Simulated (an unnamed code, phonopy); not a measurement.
# AlP: static energy against volume, fitted and tested on a withheld row

The database entry behind the starting cell differs from later determinations by our own check (0.1 to 0.3 % short, probably kX units), so it need not match the best structure at ambient conditions.

System: AlP, 1 Al and 1 P in the cell, space group F-43m. From the study “Grüneisen parameters and expansion of AlP (F-43m)”.

Method: DFT PBE, scalar-relativistic, plane waves, PAW (unnamed code). Settings shared by all rows: cutoff 420 eV. The log warns that the k-mesh is coarse for the response calculation and asks for a check on a denser one.

Computed values, one withheld:

```
volume (Å³/atom)  static energy (meV/atom)
          20.259                      5.11
          20.572                         ?
          20.885                      0.00
          21.198                      1.18
          21.512                      4.61
          21.929                     12.39
```

Q: Fit the rows given and predict the static energy at volume = 20.572 Å³/atom.

**Law.** Energy against volume follows the Birch–Murnaghan form, which is a polynomial in the Eulerian strain: second order (which fixes B′ at 4), a parabola in t = (V/21.198)^(−2/3) − 1. In symbols, E = c0 + c1 t + c2 t², with static energy in meV/atom.

**Fit.** Least squares on 5 rows gives c0 = 1.1763, c1 = -236.177 and c2 = 11884.

```csv
volume (Å³/atom),t,computed,fit,computed − fit
20.259,0.030666,5.11,5.109,0.001
20.885,0.0099664,0.00,0.003,-0.003
21.198,0,1.18,1.176,0.004
21.512,-0.0097548,4.61,4.611,-0.001
21.929,-0.022349,12.39,12.390,0.000
```

The slope vanishes at t = 0.009937, so the minimum lies at V = 21.198 × (1 + t)^(−3/2) = 20.89 Å³/atom. There B = V d²E/dV² = (4/9)(1 + t)² (d²E/dt²) / V = 82.7 GPa.

**Prediction.** At volume = 20.572 Å³/atom, t = 0.020185, so the law predicts 1.251 meV/atom. The computed value is 1.25 meV/atom, within one unit of its last digit of the prediction. The row lies between fitted rows, so this is an interpolation. The miss is of the size of the rounding of the printed values.

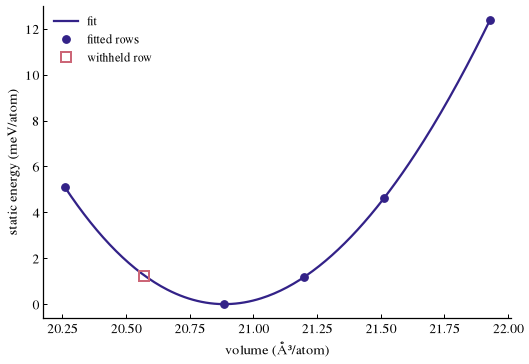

The rows, the fitted law and the withheld row.

Wall times in the study that this comes from, which may hold more runs than are used here (unnamed code, PBE, AlP, 2 atoms, cutoff 420 eV), all on 2 threads of Intel Xeon Platinum 8375C at 2.90GHz (Ice Lake), shared host:

| run | k-mesh | q-mesh | runs | wall time |
| --- | --- | --- | --- | --- |
| SCF | 6×6×6 | – | 1 | 1.2 s |
| cell relaxation | 8×8×8 | – | 2 | 7 s each |
| DFPT phonons | 8×8×8 | 4×4×4 | 6 | 1.7 to 2.3 min each |
| SCF | 8×8×8 | – | 5 | 1.1 to 1.6 s each |

[Logs are printed without paths, hosts, clocks, repeated set-up lines and the standing remarks that a program may print on its own settings, such as how far it seeks lower states.]

[Hosts, paths, dates, database ids (printed as entryN), source tags and the programs' standing remarks are cut or masked in the printed files.]

[A step with changed settings may run another functional than the one named; its input shows which.]
